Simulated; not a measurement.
# Formation energy of Na_Ge in Ge₃N₄

Na on a Ge site (Na_Ge) in Ge₃N₄ (P6₃/m), in a supercell of 56 atoms. The energies are PBEsol results of an electronic-structure code. Formation energies are given with chemical potentials of the pure elements. For Ge that is the Ge-rich limit. Other conditions shift all charge states alike, by an amount that depends on the compounds of Na too. The solid line is the lowest formation energy, dotted lines continue each charge state, and the slope is the charge.

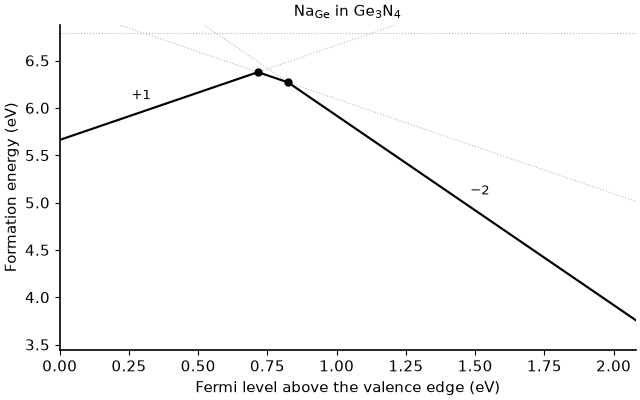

As the Fermi level rises through the gap, the lowest state goes +1 → −1 → −2. The transition levels are ε(+1/−1) = 0.72 eV and ε(−1/−2) = 0.82 eV, counted from the valence edge. 0 is never the lowest state: the defect goes from +1 straight to −1, which is called negative-U behaviour. The range of −1 is narrower than the shift that the finite-size corrections give these levels, so it is uncertain.

Charge states from +1 to −2 were run. The corrections for finite cell size reach 1.45 eV. The gap of 2.08 eV is that of PBEsol, which is as a rule too small; with a hybrid functional levels can move by several tenths of an eV too. Na is taken from the pure element. If one of its compounds is more stable under these conditions, the defect costs more, by the same amount in every charge state. Whether Ge₃N₄ takes this structure at room conditions isn't tested here.

Unless a measurement is named, the values are calculated.

Wall times in the study that this comes from, which may hold more runs than are used here, all on 4 threads of Arm Neoverse V1, shared host:

| run | level | formula | atoms | charge | k-mesh | cutoff | runs | wall time |
| --- | --- | --- | --- | --- | --- | --- | --- | --- |
| relaxation of atoms | PBEsol, spin-polarised | NaGe23N32 | 56 | -2 to +1 | 1×1×1 | 420 eV | 5 | 3.8 to 9.8 min each |
| relaxation of atoms | PBEsol | NaGe23N32 | 56 | -1 to +1 | 1×1×1 | 420 eV | 2 | 2.3 to 7.2 min each |
| relaxation of atoms | PBEsol | Ge3N4 | 28 | 0 | 1×1×2 | 420 eV | 1 | 9.9 s |
| SCF and bands | PBEsol | Ge3N4 | 14 | 0 | 4×4×9 | 420 eV | 2 | 82 to 90 s each |
| SCF and fields at the nuclei, from a saved state | PBEsol, spin-polarised | NaGe23N32 | 56 | -2 to +1 | 2×2×2 | 420 eV | 5 | 3 to 3.6 min each |
| SCF, from a saved state | PBEsol, spin-polarised | NaGe23N32 | 56 | 0 | 2×2×2 | 420 eV | 5 | 2.7 to 6.7 min each |
| SCF, from a saved state | PBEsol | NaGe23N32 | 56 | -1 to +1 | 2×2×2 | 420 eV | 2 | 70 s to 2 min each |
| SCF | PBEsol | Ge3N4 | 28 | 0 | 2×2×4 | 420 eV | 1 | 18 s |
| place-levels (post-processing) | PBEsol | NaGe23N32 | 56 | 0 | – | – | 1 | 0.81 s |

Each time is that of one step. Some steps read the files of earlier runs, which need not all be listed here.
